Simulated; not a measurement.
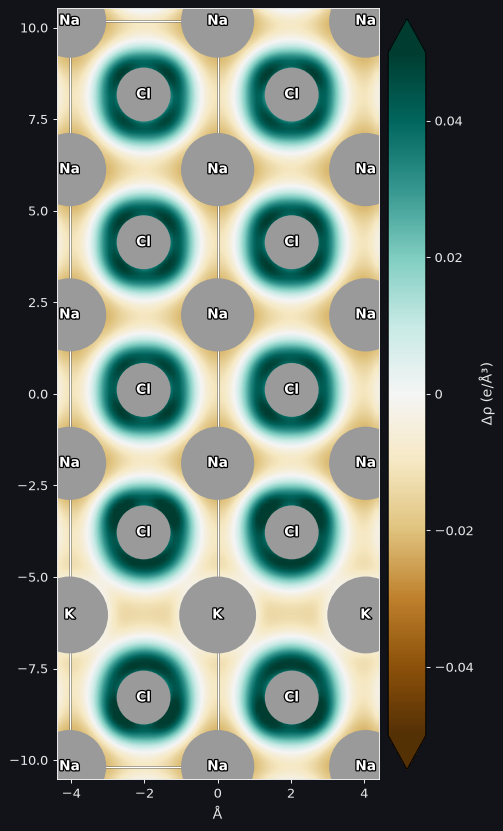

The picture shows: KNa$_{4}$Cl$_{5}$. Density of the crystal less the sum of free-atom densities: a map on the (101) plane of the conventional cell, with grey discs over the atomic cores. Cores are masked to 1.0 Å (K), 1.0 Å (Na) and 0.7 Å (Cl).

Space group C2/m. The cell comes from a database of computed structures, not from a measurement.

Method: DFT r2SCAN, scalar-relativistic, plane waves, PAW.

Core electrons are frozen (PAW), so the fields are smoothed inside the atomic spheres.

Q: Where does charge go when the atoms form this crystal?

A: Cl–Na (2.77 Å): Δρ is +0.017 e/Å³ at the midpoint, so little or no bond charge builds up halfway.
- Cl–K (3.00 Å): Δρ is +0.008 e/Å³ at the midpoint, so little or no bond charge builds up halfway.
- Over the whole cell, outside the masked cores, the largest gain, 0.06 e/Å³, lies 0.8 Å from a chlorine nucleus, and the largest loss lies at the edge of the masked core of Na.
- The rearranged charge, half the integral of |Δρ|, is about 0.18 e an atom.
- Bader charges: K +0.83, Na +0.89 and Cl −0.88 e.

Q: Metal or insulator at this level?

A: It is gapped, with a Kohn–Sham gap of 5.9 eV on the k-point mesh.

Run time: the run behind this (10 atoms in its input) took 4.5 min (wall time) on 2 threads of Arm Neoverse N1, with a peak memory of 1.9 GiB. Launch command: `dft run input.yaml --threads 2 --pin off --max-ram 4096MiB --backend cpu --events-out ev --progress --plain --runs-dir out`. The host was shared with other jobs. The program was a development build.
